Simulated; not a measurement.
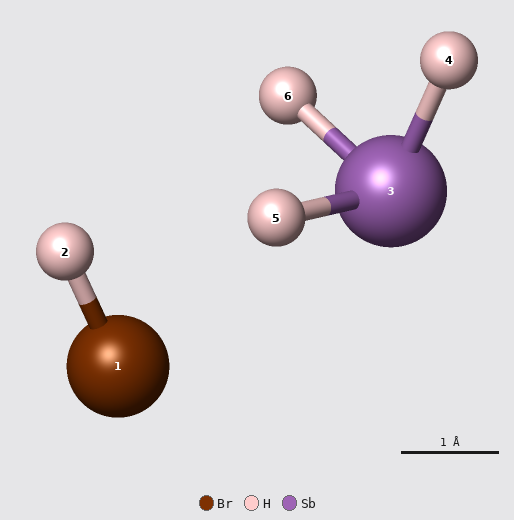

*The structure (ball-and-stick view, seen at a tilt; atoms are numbered from 1 in the order of the input). Sticks mark near contacts.*

Bond lengths as drawn: Br–H 1.42 Å and H–Sb 1.71 Å.

**SbH₄Br: single-point calculation**

System: SbH₄Br, SMILES Br.[SbH3].
Method: RKS PBE0-D4/def2-TZVPPD.

The geometry: rigid move from PBE0-D4/def2-TZVP.

The input
```yaml
crystal:
  periodic: [false, false, false]
  atoms:
    - {symbol: Br, position_ang: [-0.398629, 0.404991, -2.784044]}
    - {symbol: H, position_ang: [-0.540928, -0.901092, -2.241920]}
    - {symbol: Sb, position_ang: [0.203001, 0.795844, 0.739328]}
    - {symbol: H, position_ang: [0.378760, 0.074517, 2.280400]}
    - {symbol: H, position_ang: [1.237139, -0.366287, 0.035213]}
    - {symbol: H, position_ang: [-1.171534, -0.162302, 0.407532]}
basis:
  gaussian: {orbitals: "def2-TZVPPD.json"}
hamiltonian: {xc: pbe0, dispersion: d4}
output: {orbitals: {seedname: orbitals}}
```

Launched with:
```bash
dft run in.yaml --threads 4 --pin off --events-out ev --progress --plain --max-ram 9574MiB
```

Log
```
Functional definition: PBE0
  name "PBE0"
  cite "Adamo & Barone, J. Chem. Phys. 110, 6158 (1999) doi:10.1063/1.478522"
  cite "Perdew, Burke & Ernzerhof, Phys. Rev. Lett. 77, 3865 (1996) doi:10.1103/PhysRevLett.77.3865"
  parent pbe
  parameter a = 0.25
  parameter kappa = 0.804
  parameter beta = 0.06672455060314922
  exchange = (1 - a)*pbe_x(kappa = kappa, mu = beta*pi^2/3) + a*exact_x
  correlation = pbe_c(beta = beta)
1191 factors; their error is unknown
mean field evaluation 1: about -76639.8068 eV, gradient 1.0e1 eV
mean field evaluation 2: about -76640.0006 eV, gradient 6.8e0 eV
mean field evaluation 4: about -76640.1024 eV, gradient 2.5e-1 eV
mean field evaluation 8: about -76640.1005 eV, gradient 2.5e-2 eV
mean field evaluation 16: about -76640.5844 eV, gradient 7.3e-5 eV
mean field -76640.58440570 eV, -2816.4895280557 hartree, gradient 7.3e-5 eV, S^2 0.000000; 0 other end points of the search recorded, 0 dependent functions left out
reference -76640.58444511 eV, -2816.4895295038 hartree; 31, 31 occupied and 150, 150 virtual orbitals, 1191 factors
Total energy: -76640.67425861 eV, -2816.4928300890 hartree
```

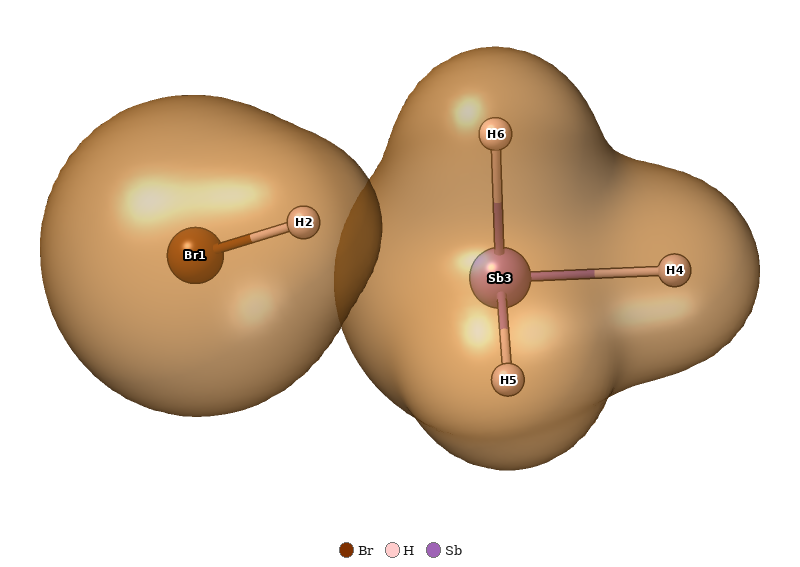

*Isosurface of the total electron density at 0.08 e/Å³ (orange), seen at a tilt.*

At this value the surface falls into two separate pieces. It is pinched off along the Sb···Br (3.60 Å) contacts. On the grid the lowest density along these lines, outside the cores, is 0.07 e/Å³ (Sb···Br, 3.60 Å), 1.4 e/Å³ (Br–H, 1.42 Å) and 0.8 e/Å³ (Sb–H, 1.71 Å).

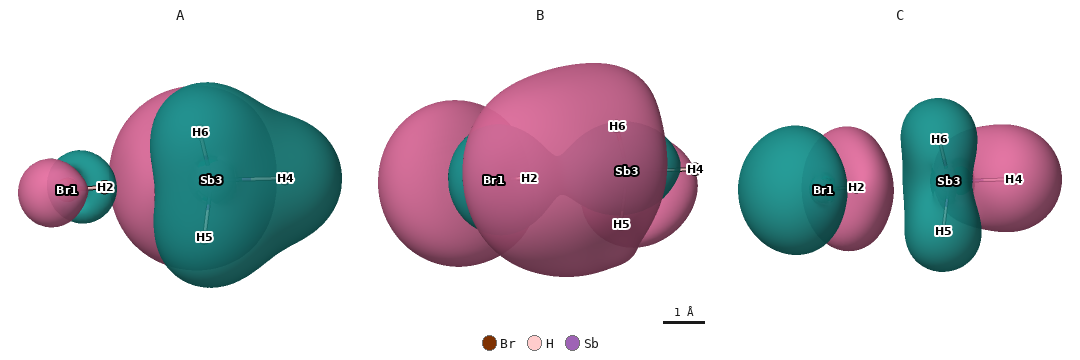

*Three frontier orbitals at ±0.04 Å⁻³ᐟ² (teal and pink are the two phases).*

C is the HOMO−1 (−8.70 eV). A is the HOMO (−7.45 eV). Its weight (Hirshfeld) is mainly on Sb3 (75 %) and H4 (10 %). B is the LUMO (−0.69 eV). By Hirshfeld shares it lies mainly on Br1 (40 %), H2 (35 %) and Sb3 (15 %). The HOMO–LUMO gap is 6.76 eV between the orbital energies.

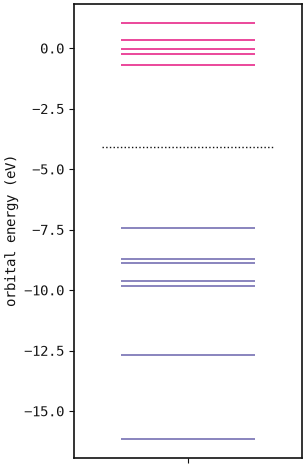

*Orbital energies near the frontier; the dotted line parts filled from empty levels, and levels within 0.02 eV of each other stand side by side.*

Highest filled −7.45 eV, lowest empty −0.69 eV, 6.76 eV apart.

Summary

| quantity | value |
| --- | --- |
| outcome | converged |
| total energy | −76640.6743 eV |
| mean-field energy | −76640.5844 eV |
| dispersion energy | −0.0898 eV |
| SCF solution under orbital rotations | stable |
| HOMO | −7.45 eV |
| LUMO | −0.69 eV |
| hardware | 4 threads of Arm Neoverse N1, 77 GiB of memory available, shared host |
| wall time | 3.2 s (CPU time 12 s) |
| peak memory | 0.42 GiB |
